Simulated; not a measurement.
# V_S in MgS: formation energy and charge states

An S vacancy (V_S) in MgS (Fm3̄m), in a supercell of 54 atoms. The total energies were computed with PBEsol. Zero on the horizontal axis is the valence edge.

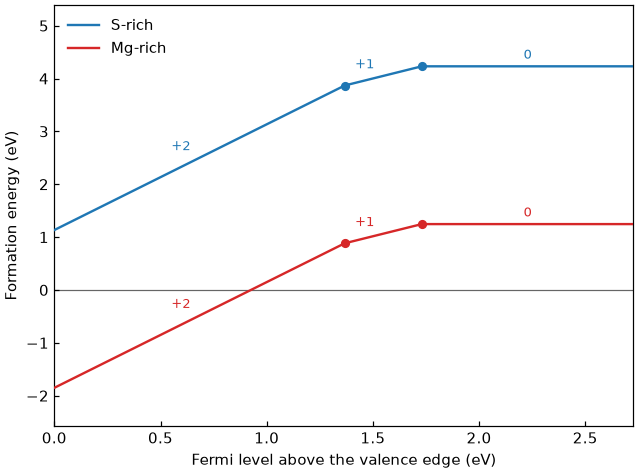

As the Fermi level rises through the gap, the lowest state goes +2 → +1 → 0. The transition levels are ε(+2/+1) = 1.37 eV and ε(+1/0) = 1.73 eV above the valence edge. Going from S-rich to Mg-rich conditions lowers all formation energies by 2.99 eV and leaves the transition levels where they are. Under Mg-rich conditions the energy falls below zero for some positions of the Fermi level, where the crystal would take up the defect by itself. Each limit is set by that element alone; where another compound of these elements is stable, the true range is narrower. Charge states from +2 to −1 were run. In charge state −1 carriers would sit in a band of the host, so it is left out. The corrections for finite cell size reach 0.13 eV. PBEsol gives a gap of 2.73 eV, probably less than the measured one, and it can misplace deep levels by several tenths of an eV.

Wall times in the study that this comes from, which may hold more runs than are used here, all on 4 threads of Arm Neoverse V2, shared host:

| run | level | formula | atoms | charge | k-mesh | cutoff | runs | wall time |
| --- | --- | --- | --- | --- | --- | --- | --- | --- |
| relaxation of atoms | PBEsol, spin-polarised | Mg27S26 | 53 | -1 | 1×1×1 | 420 eV | 1 | 85 s |
| relaxation of atoms | PBEsol | Mg27S26 | 53 | 0 | 1×1×1 | 420 eV | 1 | 30 s |
| relaxation of atoms | PBEsol, spin-polarised | Mg27S26 | 53 | +1 | 1×1×1 | 420 eV | 1 | 63 s |
| relaxation of atoms | PBEsol | Mg27S26 | 53 | +2 | 1×1×1 | 420 eV | 1 | 42 s |
| SCF and bands | PBEsol | MgS | 2 | 0 | 3×3×3 | 420 eV | 1 | 1.1 s |
| SCF and fields at the nuclei, from a saved state | PBEsol, spin-polarised | Mg27S26 | 53 | -1 | 2×2×2 | 420 eV | 1 | 2.2 min |
| SCF, from a saved state | PBEsol | Mg27S26 | 53 | 0 | 2×2×2 | 420 eV | 4 | 56 to 65 s each |
| SCF and fields at the nuclei, from a saved state | PBEsol, spin-polarised | Mg27S26 | 53 | +1 | 2×2×2 | 420 eV | 1 | 2.3 min |
| SCF, from a saved state | PBEsol | Mg27S26 | 53 | +2 | 2×2×2 | 420 eV | 1 | 67 s |
| SCF and bands | PBEsol | MgS | 2 | 0 | 6×6×6 | 420 eV | 1 | 1.1 s |
| place-levels (post-processing) | PBEsol | Mg27S26 | 53 | 0 | – | – | 1 | 0.41 s |

Each time is that of one step. Some steps read the files of earlier runs, which need not all be listed here.
